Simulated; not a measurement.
# Zr_B (0) in a 54-atom cell of BP (F-43m)

How does the lattice of BP (F-43m) respond to Zr_B at charge 0, and which states lie at the filling edge? The model is a cell of 54 host atoms with 1 B taken out and 1 Zr put in.

Main program and level: unnamed code; plane-wave PAW DFT, r2SCAN; relaxation and single points of a defect supercell.

## Step 1: Set-up

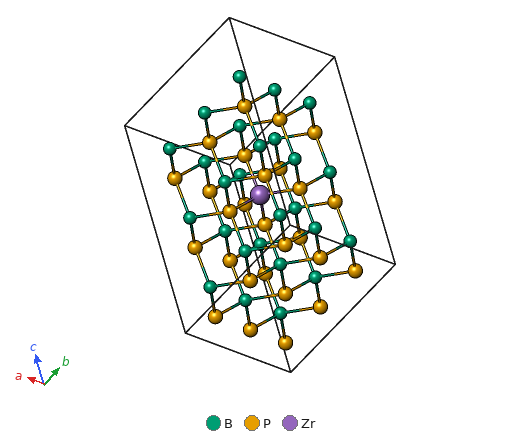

The cell as given, from a free direction (boron teal, phosphorus orange, zirconium purple).

The cell holds 54 atoms: 26 B, 27 P and 1 Zr. Cell: a = 9.623 Å, b = 9.623 Å, c = 9.623 Å, α = 60.0°, β = 60.0°, γ = 60.0°. It derives from BP (space group F-43m). Nearest the centre at fractional (0.667, 0.333, 0.667): Zr47 at 0.00 Å, P22 at 1.96 Å, P40 at 1.96 Å, P24 at 1.96 Å, P28 at 1.96 Å, B41 at 3.21 Å, B35 at 3.21 Å, B29 at 3.21 Å.

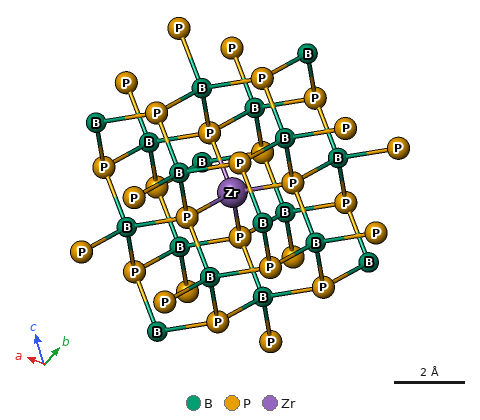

The atoms within 5 Å of the centre.

Screening for the image-charge correction: ε∞ = 9.31, ε0 = 9.42, computed on the host (DFPT, PBEsol, on the r2SCAN cell), and a cell off the functional's own equilibrium shifts the ionic part.

The cell's shortest repeat is 9.6 Å.

The total moment is held at 1 μB.

## Step 2: Geometry, r2SCAN

Each atom starts 0.05 Å or so off its site in a random direction: a symmetric start keeps its symmetry, and would miss off-centre moves and Jahn–Teller distortions. Forces are taken on a 2×2×2 shifted mesh. The electron count is odd, so at least one spin is unpaired; this run locks the moment at 1 μB.

File q0_M1.relax/input.yaml:

```yaml
crystal:
  lattice:
    - [0.0, 6.80455623, 6.80455623]
    - [6.80455623, 0.0, 6.80455623]
    - [6.80455623, 6.80455623, 0.0]
  atoms:
    - { symbol: B, position: [0.0, 0.0, 0.0] }
    - { symbol: P, position: [0.25, 0.25, 0.25] }
    - { symbol: B, position: [0.0, 0.0, 0.33333333] }
    - { symbol: P, position: [0.25, 0.25, 0.58333333] }
    - { symbol: B, position: [0.0, 0.0, 0.66666667] }
    - { symbol: P, position: [0.25, 0.25, 0.91666667] }
    - { symbol: B, position: [0.0, 0.33333333, 0.0] }
    - { symbol: P, position: [0.25, 0.58333333, 0.25] }
    - { symbol: B, position: [0.0, 0.33333333, 0.33333333] }
    - { symbol: P, position: [0.25, 0.58333333, 0.58333333] }
    - { symbol: B, position: [0.0, 0.33333333, 0.66666667] }
    - { symbol: P, position: [0.25, 0.58333333, 0.91666667] }
    - { symbol: B, position: [0.0, 0.66666667, 0.0] }
    - { symbol: P, position: [0.25, 0.91666667, 0.25] }
    - { symbol: B, position: [0.0, 0.66666667, 0.33333333] }
    - { symbol: P, position: [0.25, 0.91666667, 0.58333333] }
    - { symbol: B, position: [0.0, 0.66666667, 0.66666667] }
    - { symbol: P, position: [0.25, 0.91666667, 0.91666667] }
    - { symbol: B, position: [0.33333333, 0.0, 0.0] }
    - { symbol: P, position: [0.58333333, 0.25, 0.25] }
    - { symbol: B, position: [0.33333333, 0.0, 0.33333333] }
    - { symbol: P, position: [0.58333333, 0.25, 0.58333333] }
    - { symbol: B, position: [0.33333333, 0.0, 0.66666667] }
    - { symbol: P, position: [0.58333333, 0.25, 0.91666667] }
    - { symbol: B, position: [0.33333333, 0.33333333, 0.0] }
    - { symbol: P, position: [0.58333333, 0.58333333, 0.25] }
    - { symbol: B, position: [0.33333333, 0.33333333, 0.33333333] }
    - { symbol: P, position: [0.58333333, 0.58333333, 0.58333333] }
    - { symbol: B, position: [0.33333333, 0.33333333, 0.66666667] }
    - { symbol: P, position: [0.58333333, 0.58333333, 0.91666667] }
    - { symbol: B, position: [0.33333333, 0.66666667, 0.0] }
    - { symbol: P, position: [0.58333333, 0.91666667, 0.25] }
    - { symbol: B, position: [0.33333333, 0.66666667, 0.33333333] }
    - { symbol: P, position: [0.58333333, 0.91666667, 0.58333333] }
    - { symbol: B, position: [0.33333333, 0.66666667, 0.66666667] }
    - { symbol: P, position: [0.58333333, 0.91666667, 0.91666667] }
    - { symbol: B, position: [0.66666667, 0.0, 0.0] }
    - { symbol: P, position: [0.91666667, 0.25, 0.25] }
    - { symbol: B, position: [0.66666667, 0.0, 0.33333333] }
    - { symbol: P, position: [0.91666667, 0.25, 0.58333333] }
    - { symbol: B, position: [0.66666667, 0.0, 0.66666667] }
    - { symbol: P, position: [0.91666667, 0.25, 0.91666667] }
    - { symbol: B, position: [0.66666667, 0.33333333, 0.0] }
    - { symbol: P, position: [0.91666667, 0.58333333, 0.25] }
    - { symbol: B, position: [0.66666667, 0.33333333, 0.33333333] }
    - { symbol: P, position: [0.91666667, 0.58333333, 0.58333333] }
    - { symbol: Zr, position: [0.66666667, 0.33333333, 0.66666667] }
    - { symbol: P, position: [0.91666667, 0.58333333, 0.91666667] }
    - { symbol: B, position: [0.66666667, 0.66666667, 0.0] }
    - { symbol: P, position: [0.91666667, 0.91666667, 0.25] }
    - { symbol: B, position: [0.66666667, 0.66666667, 0.33333333] }
    - { symbol: P, position: [0.91666667, 0.91666667, 0.58333333] }
    - { symbol: B, position: [0.66666667, 0.66666667, 0.66666667] }
    - { symbol: P, position: [0.91666667, 0.91666667, 0.91666667] }
  host:
    repeats: [3, 3, 3]
    atoms:
      - { symbol: B, position: [0.0, 0.0, 0.0] }
      - { symbol: P, position: [0.75, 0.75, 0.75] }
basis:
  ecutwfc: 500
  xc_grid: 2
hamiltonian:
  xc: r2scan
  pseudopotentials: { kind: paw, paw: { folder: soft_1 } }
kpoints:
  mp_grid: { grid: [2, 2, 2], shift: [0.5, 0.5, 0.5] }
magnetization:
  spin_polarized: true
  initial_magnetization: 1
  spin_locking: { lock_magnetization: hard }
scf:
  occupations: { method: fixed }
  max_iter: 80
output:
  forces: true
  charged_corrections:
    epsilon: 9.31
    static_epsilon: 9.42
    defect_position: [0.666667, 0.333333, 0.666667]
relax:
  f_tol: 0.02
  max_steps: 80
  random_displacement: { amplitude: 0.05, seed: 9621 }
checkpoint:
  write: "../q0_M1.relax.run"
  compress: false
  write_wavefunctions: true
  write_every: 100000
```

Command:

```console
dft run input.yaml --threads 4 --pin off --max-ram 7536MiB --backend cpu --events-out ev --progress --plain --runs-dir out
```

Numbers of over 12 decimals in the logs are rounded to 6 here.

The log of the run:

```text
[... repeated set-up lines and file paths are left out, and long positions are rounded to six places ...]
Warning: This run holds its total moment fixed (magnetization.spin_locking.lock_magnetization: hard) and mixes its density by anderson or broyden (scf.mixing.algorithm, typed or taken by auto). [...]
Engine: dft, aarch64-unknown-linux-gnu
Pseudopotentials: kind: paw
Pseudopotential: B, paw, valence charge 3, recommended cutoff 500 eV (meta_gga), soft_1/B.paw
Pseudopotential: P, paw, valence charge 5, recommended cutoff 500 eV (meta_gga), soft_1/P.paw
Pseudopotential: Zr, paw, valence charge 12, recommended cutoff 500 eV (meta_gga), soft_1/Zr.paw
Functional definition: r2SCAN
  parameter k0 = 0.174
  parameter k1 = 0.065
  parameter a1 = 4.9479
  exchange = r2scan_x(k0 = k0, k1 = k1, a1 = a1)
  correlation = r2scan_c
Crystal: 54 atoms, lattice volume = 630.129 Å³
Basis set: ecut = 500 eV, 16049 PW (Γ), exchange–correlation on 144×144×144 points (8 copies of the dense FFT grid, shifted against one another)
Bands: 167, of which v1, the nominal top of the filled ones, is band 113 counted from 1 (112 counted from 0)
Symmetry: 1 space group operations
k-points: 4 of 8 (time reversal used)
Non-local potential: B, projectors of the file, l = 0: 2, l = 1: 2, l = 2: 1
Non-local potential: P, projectors of the file, l = 0: 2, l = 1: 2, l = 2: 1
Non-local potential: Zr, projectors of the file, l = 0: 3, l = 1: 2, l = 2: 2, l = 3: 1
PAW form: soft (Blöchl's): semilocal exchange-correlation on the pseudo side does not see the compensation charge
PAW frozen core: B, regenerated for the run's functional (the file was generated under x = pbe(κ = 0.804, μ = 0.219515), c = pbe(β = 0.066725))
PAW frozen core: P, regenerated for the run's functional (the file was generated under x = pbe(κ = 0.804, μ = 0.219515), c = pbe(β = 0.066725))
PAW frozen core: Zr, regenerated for the run's functional (the file was generated under x = pbe(κ = 0.804, μ = 0.219515), c = pbe(β = 0.066725))
PAW one-centre angular grid: B, 302 points (default); XC on 223 of its mesh's 2233 points in the sphere
PAW one-centre angular grid: P, 302 points (default); XC on 160 Gauss nodes
PAW one-centre angular grid: Zr, 590 points (default); XC on 160 Gauss nodes
Initial density: superposition of atomic densities (chi_scale 0.1, normalization cell, long waves kept (reshape's long-wave potential 0.12 eV rms))
Starting moments: Σ|m| = 1 μB on 54 of 54 sites
Initial wavefunctions: pseudopotential atomic-orbital guess
Functional: x = r2scan, c = r2scan; τ floored in thin density (d = 2e-4 eV/Å³)
SCF iter   1: F=—  HF=-28794.331199 eV  |F-HF|=—  |Δ(HF+E_count)|=         —  Δρ=4.91e-2 (↑4.91e-2 ↓4.86e-2)  dr2=1.48e2  dr2_τ=2.07e0  dr2_m=5.71e-3  M=1.000 μB ∫|m|=1.000 μB  β_m=1.20  ethr=3.10e-3  ⟨swp⟩=6.0  Hψ=5264  notcnv=0  defer=416
preconditioner: auto → Resta (q_TF=auto, 2.298 Å⁻¹)  ε∞=4.6  [insulator: Δε(μ)=0.145 eV  Ē_g=11.452 eV  n_scr=136 (ndim 8)  ℏωp=21.8 eV  f_vac=0.000  ε∞_Penn≈4.6]
spin=Collinear: Resta preconditioning applied to the charge; magnetization (m = ρ↑ − ρ↓) channel mixes plain (no charge-response kernel on spin).
SCF iter   2: F=—  HF=-28774.230737 eV  |F-HF|=—  |Δ(HF+E_count)|=    2.01e1  Δρ=3.07e-2 (↑3.05e-2 ↓3.07e-2)  dr2=2.58e1  dr2_τ=4.21e-1  dr2_m=4.96e-2  M=1.000 μB ∫|m|=1.104 μB  β_m=1.20  ethr=3.10e-3  ⟨swp⟩=5.0  Hψ=2578  notcnv=0  defer=417  κ⁻¹=1.0e0(r=1)
SCF iter   3: F=—  HF=-28772.227483 eV  |F-HF|=—  |Δ(HF+E_count)|=    2.00e0  Δρ=1.96e-2 (↑1.95e-2 ↓1.96e-2)  dr2=9.46e0  dr2_τ=3.39e-2  dr2_m=5.66e-3  M=1.000 μB ∫|m|=1.108 μB  β_m=1.20  ethr=3.10e-3  ⟨swp⟩=3.8  Hψ=2144  notcnv=0  defer=415  κ⁻¹=4.1e-2(r=2)
SCF iter   4: F=—  HF=-28771.117484 eV  |F-HF|=—  |Δ(HF+E_count)|=    1.11e0  Δρ=6.94e-3 (↑6.94e-3 ↓6.94e-3)  dr2=1.24e0  dr2_τ=4.43e-3  dr2_m=3.63e-3  M=1.000 μB ∫|m|=1.160 μB  β_m=1.20  ethr=3.10e-3  ⟨swp⟩=3.6  Hψ=2172  notcnv=0  defer=418  κ⁻¹=6.6e-3(r=3)
SCF iter   5: F=—  HF=-28771.084568 eV  |F-HF|=—  |Δ(HF+E_count)|=   3.29e-2  Δρ=3.05e-3 (↑3.04e-3 ↓3.05e-3)  dr2=2.71e-1  dr2_τ=9.96e-4  dr2_m=3.93e-4  M=1.000 μB ∫|m|=1.091 μB  β_m=1.20  ethr=5.50e-4  ⟨swp⟩=3.0  Hψ=1644  notcnv=0  defer=419  κ⁻¹=1.0e-3(r=4)
SCF iter   6: F=—  HF=-28771.083802 eV  |F-HF|=—  |Δ(HF+E_count)|=   7.66e-4  Δρ=1.09e-3 (↑1.09e-3 ↓9.66e-4)  dr2=3.01e-2  dr2_τ=3.21e-4  dr2_m=2.26e-4  M=1.000 μB ∫|m|=1.084 μB  β_m=1.20  ethr=1.21e-4  ⟨swp⟩=3.5  Hψ=2063  notcnv=0  defer=420  κ⁻¹=1.6e-4(r=5)
SCF iter   7: F=—  HF=-28771.086326 eV  |F-HF|=—  |Δ(HF+E_count)|=   2.52e-3  Δρ=6.02e-4 (↑5.50e-4 ↓6.02e-4)  dr2=5.57e-3  dr2_τ=1.19e-4  dr2_m=8.61e-5  M=1.000 μB ∫|m|=1.094 μB  β_m=1.20  ethr=1.34e-5  ⟨swp⟩=2.9  Hψ=1922  notcnv=0  defer=420  κ⁻¹=3.5e-5(r=6)
SCF iter   8: F=—  HF=-28771.087708 eV  |F-HF|=—  |Δ(HF+E_count)|=   1.38e-3  Δρ=3.25e-4 (↑3.12e-4 ↓3.25e-4)  dr2=1.34e-3  dr2_τ=3.33e-5  dr2_m=4.41e-6  M=1.000 μB ∫|m|=1.093 μB  β_m=1.20  ethr=2.47e-6  ⟨swp⟩=2.5  Hψ=2210  notcnv=0  defer=420  κ⁻¹=5.2e-6(r=7)
SCF iter   9: F=—  HF=-28771.088419 eV  |F-HF|=—  |Δ(HF+E_count)|=   7.11e-4  Δρ=1.14e-4 (↑1.14e-4 ↓1.04e-4)  dr2=1.50e-4  dr2_τ=3.47e-6  dr2_m=7.74e-6  M=1.000 μB ∫|m|=1.089 μB  β_m=1.20  ethr=5.94e-7  ⟨swp⟩=2.5  Hψ=1846  notcnv=0  defer=420  κ⁻¹=1.1e-6(r=8)
[...]
relax step  22: F+E_penalty+E_count = -28783.35881580 eV  Δ(F+E_penalty+E_count) = +3.295e-2 eV  max|allowed force component| = 2.879e-1 eV/Å  Δτ_max = 0.1414 Å  (8 SCF iters, dr2 threshold 3.56e-5 eV, rejected (line search))
relax step  23: F+E_penalty+E_count = -28783.40668596 eV  Δ(F+E_penalty+E_count) = -1.492e-2 eV  max|allowed force component| = 7.569e-2 eV/Å  Δτ_max = 0.0443 Å  (12 SCF iters, accepted)
relax step  24: F+E_penalty+E_count = -28783.40589450 eV  Δ(F+E_penalty+E_count) = +7.915e-4 eV  max|allowed force component| = 8.030e-2 eV/Å  Δτ_max = 0.0290 Å  (10 SCF iters, dr2 threshold 6.59e-7 eV, rejected (line search))
[...]
relax step  25: F+E_penalty+E_count = -28783.40847670 eV  Δ(F+E_penalty+E_count) = -1.791e-3 eV  max|allowed force component| = 1.661e-2 eV/Å  Δτ_max = 0.0145 Å  (10 SCF iters, accepted)
NSCF: frozen V_eff on 4 k-points
the band table was solved once a step of the walk had ended and its energy, with any forces and stress, was formed, with the checks that follow a solve (7928 applications of the Hamiltonian). They found nothing against the state; [...]
iter 1 solved again at ethr=1.00e-12 eV; its pass at ethr=3.10e-3 eV (dr2=2.22e-9 eV) is discarded
SCF iter   1: F=—  HF=-28783.408477 eV  |F-HF|=—  |Δ(HF+E_count)|=         —  Δρ=3.39e-7 (↑3.39e-7 ↓3.36e-7)  dr2=2.22e-9  dr2_τ=1.88e-11  dr2_m=2.11e-11  M=1.000 μB ∫|m|=1.046 μB  β_m=1.20  ethr=1.00e-12  ⟨swp⟩=2.6  Hψ=4670  notcnv=0
SCF iter   2: F=-28783.408477 eV  HF=-28783.408477 eV  |F-HF|=4.00e-10  |Δ(HF+E_count)|=  1.53e-10  Δρ=2.49e-7 (↑2.49e-7 ↓2.49e-7)  dr2=1.19e-9  dr2_τ=9.60e-12  dr2_m=1.51e-12  M=1.000 μB ∫|m|=1.046 μB  ethr=1.00e-12  ⟨swp⟩=2.0  Hψ=2262  notcnv=0
SCF 26 converged in 2 iterations: F = -28783.408477 eV  dr2 = 1.19e-9
NSCF: frozen V_eff on 4 k-points
the band table was solved once a step of the walk had ended and its energy, with any forces and stress, was formed, with the checks that follow a solve (4908 applications of the Hamiltonian). They found nothing against the state; [...]
SCF converged after 2 iterations
Stability not checked: this state was not tested for a lower state beside it, because the mixer in use, unlike msr1, does not test its closes by its own steps (another_mixer; see scf.mixing.algorithm and scf.lower_state_search)
Magnetization: 1.0000 μB (113.0000 up, 112.0000 down)
Absolute magnetization: 1.0482 μB (∫|ρ↑−ρ↓|, with the PAW one-centre terms)
Spin contamination: 0.0019 ħ² per cell (⟨S²⟩ above its minimum at these occupations)
Per-site moments (μB) at R_I (Å): [(0.0033348, 0.808206), (0.0036117, 0.795468), (0.00314541, 0.802375), [... 51 left out ...]
Free energy (F): -28783.408477 eV
Harris-Foulkes:  -28783.408477 eV  (|F-HF|=4.00e-10)
Internal energy: -28783.408477 eV  (E = F + TS)
E sigma→0 (E₀):  -28783.408477 eV
Fermi energy:    11.272967 (↑ 11.293930, ↓ 9.657824) eV
--- Per-component energies (eV) ---
  E_band       = 442.635682
  E_kinetic    = 3559.030769
  E_local      = -2517.707752  (includes V_loc(G=0)·N_el)
  E_nonlocal   = 1122.276568
  E_hartree    = 812.931092
  E_xc         = -2868.155033
  E_vxc        = -3118.786704  (∫ρ·V_xc dr)
  E_paw        = -20336.115630  (= ΣΔE_a)
  E_vpaw       = -372.303158  (= ΣTr[D̂ρ^β])
  E_aug_tail   = -0.000003  (compensation charges beyond the density's cutoff)
  E_vtau       = 144.263583  (kinetic-family band-sum trace: ∫τ·v_τ [+ j·A + Jᵃ·Aᵃ] dr)
  E_ewald      = -8552.571508
  E_core_change = -3.096980  (= ΣΔE_core)
  E_smearing   = -0.000000  (= −TS)
  E_closure    = 0.000000  (closes the sum)
  Σ components = -28783.408477   (vs F -28783.408477, Δ=0.00e0)
--- Forces (eV/Å), atoms counted from 1 ---
  atom   1  B      0.00002607     0.00292513    -0.00536877
  atom   2  P     -0.00207580    -0.00741981     0.00472142
  [... 19 atoms left out ...]
  atom  22  P      0.00362220    -0.00415289     0.01195137
  [... 1 atom left out ...]
  atom  24  P      0.00739577     0.00835728    -0.00790732
  atom  25  B      0.00288642     0.00465695    -0.01087685
  [... 2 atoms left out ...]
  atom  28  P      0.00058952    -0.00344992     0.01397760
  atom  29  B      0.00525482     0.00039771    -0.00073519
  [... 5 atoms left out ...]
  atom  35  B      0.00725009    -0.00321442    -0.00670238
  [... 4 atoms left out ...]
  atom  40  P      0.00381734     0.00140171     0.01542468
  atom  41  B     -0.00300940     0.00924847    -0.00146275
  [... 3 atoms left out ...]
  atom  45  B     -0.00145498     0.00205449     0.00872718
  [... 1 atom left out ...]
  atom  47  Zr    -0.00192023     0.00099537     0.00207828
  [... 7 atoms left out ...]
  max |Σ_I F_I| component: 2.24e-3 eV/Å
--- Band table (eV; the first three rows and the last of 8) ---
  k-point 0 ↑: bands = ["-39.7687", "-17.5540", "-17.5507", "-17.2950", [... 159 left out ...] "16.1098", "16.2704", "16.3367", "16.6780"]
  k-point 1 ↑: bands = ["-39.7687", "-17.5540", "-17.5507", "-17.2950", [... 159 left out ...] "15.9866", "16.0052", "16.1838", "16.2343"]
  [... further k-points left out ...]
--- Relaxed structure (25 steps of the walk, 22 accepted, 0 SCFs on fresh bases) ---
  F+E_penalty+E_count = -28783.40847670 eV   max|allowed force component| = 1.661e-2 eV/Å
  atoms:
    - { symbol: B, position: [0.000170, -0.001360, 0.002958] }
    - { symbol: P, position: [0.257290, 0.249584, 0.243485] }
    [... 19 atoms left out ...]
    - { symbol: P, position: [0.558897, 0.225212, 0.581763] }
    [... 1 atom left out ...]
    - { symbol: P, position: [0.591700, 0.258110, 0.892635] }
    - { symbol: B, position: [0.340564, 0.333129, -0.006323] }
    [... 2 atoms left out ...]
    - { symbol: P, position: [0.556370, 0.636795, 0.582077] }
    - { symbol: B, position: [0.322288, 0.333132, 0.672584] }
    [... 5 atoms left out ...]
    - { symbol: B, position: [0.321147, 0.672530, 0.673461] }
    [... 4 atoms left out ...]
    - { symbol: P, position: [0.970417, 0.222754, 0.582010] }
    - { symbol: B, position: [0.666751, -0.011350, 0.672592] }
    [... 3 atoms left out ...]
    - { symbol: B, position: [0.661943, 0.328351, 0.332019] }
    [... 1 atom left out ...]
    - { symbol: Zr, position: [0.711232, 0.377661, 0.536856] }
    [... 7 atoms left out ...]
```

It took 28 min on 4 threads of Arm Neoverse V1, shared host; peak memory 3.7 GiB.

Relaxation path (22 of 25):

```
step  energy less that of the first step (eV)  largest force component (eV/Å)
   1                                   0.0000                         10.7839
   2                                  -8.3267                          4.7643
   3                                 -11.6756                          1.2141
   4                                 -11.8956                          0.7664
   6                                 -12.0255                          0.3268
   7                                 -12.0595                          0.4914
   8                                 -12.0828                          0.1398
   9                                 -12.0867                          0.1192
  10                                 -12.0944                          0.1270
  11                                 -12.1036                          0.2660
  12                                 -12.1350                          0.6393
  14                                 -12.2205                          0.2005
  15                                 -12.2192                          0.5153
  16                                 -12.2433                          0.0528
  17                                 -12.2452                          0.0434
  18                                 -12.2557                          0.0964
  19                                 -12.2694                          0.1842
  20                                 -12.2898                          0.2638
  22                                 -12.2703                          0.2879
  23                                 -12.3181                          0.0757
  24                                 -12.3174                          0.0803
  25                                 -12.3199                          0.0166
```

Relaxation steps 15, 22, 24 were tried and not accepted.

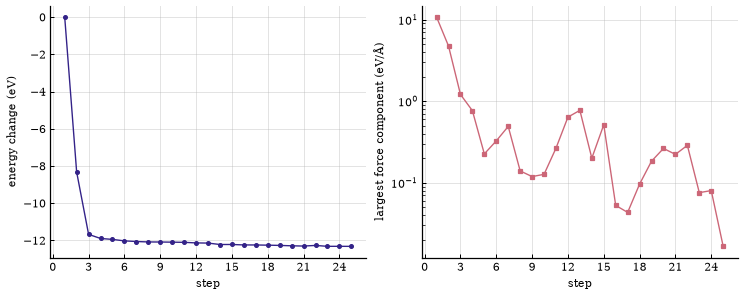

Energy and largest force along the relaxation.

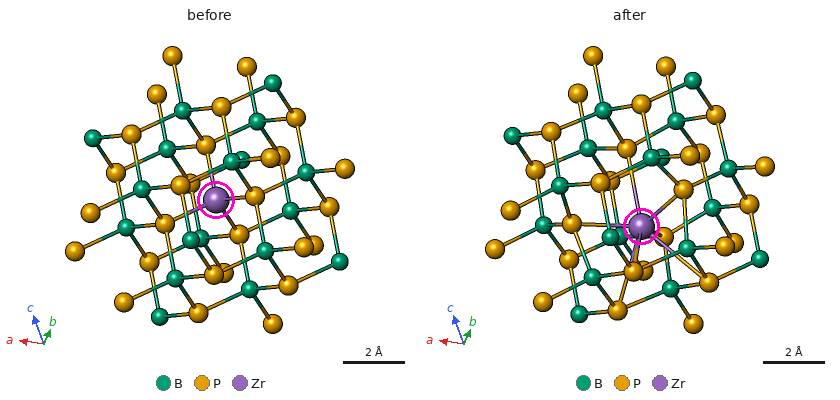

Before and after: the atoms that start within 5 Å of the centre. Zr47, which moves most, is ringed if it is among them.

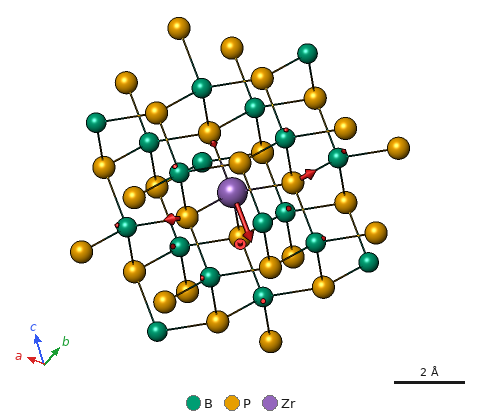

Displacements in the relaxation from the typed sites near the centre, exaggerated, the mean shift taken out; the longest in the cell stands for 1.01 Å.

The atoms that moved most (Å, from the sites as typed, ahead of the random displacement, the mean shift of all atoms taken out):

```
atom      dx      dy      dz  length
Zr47  -0.578  -0.579   0.599   1.014
 P28   0.359  -0.190   0.174   0.442
 P40  -0.191   0.358   0.175   0.442
 P22  -0.176  -0.175  -0.341   0.422
 P24  -0.105  -0.105   0.106   0.183
 B35   0.090  -0.035  -0.049   0.108
  B5  -0.035   0.090  -0.049   0.108
 B53   0.083   0.041   0.035   0.099
```

The largest force component ends at 0.0166 eV/Å, within the tolerance of 0.02 eV/Å. The energy fell by 12.32 eV, counted from the randomly displaced start.

Neighbours of Zr47 at the end:

```
atom  distance (Å)
 P28         2.313
 P40         2.313
 P22         2.318
 B51         2.518
  B9         2.518
 B45         2.536
 P24         2.795
 P44         2.897
 P26         2.913
 P38         2.913
```

[end of part 1 of 2]

[Logs are printed without paths, hosts, clocks, repeated set-up lines and the standing remarks that a program may print on its own settings, such as how far it seeks lower states.]

[Hosts, paths, dates, database ids (printed as entryN), source tags and the programs' standing remarks are cut or masked in the printed files.]

[A defect's name tells the site on which it was built; relaxed atoms can leave that site.]

[For some hosts the program warned that the k-mesh of the response run may be too coarse for force constants and the static dielectric constant; such warnings are not shown here.]
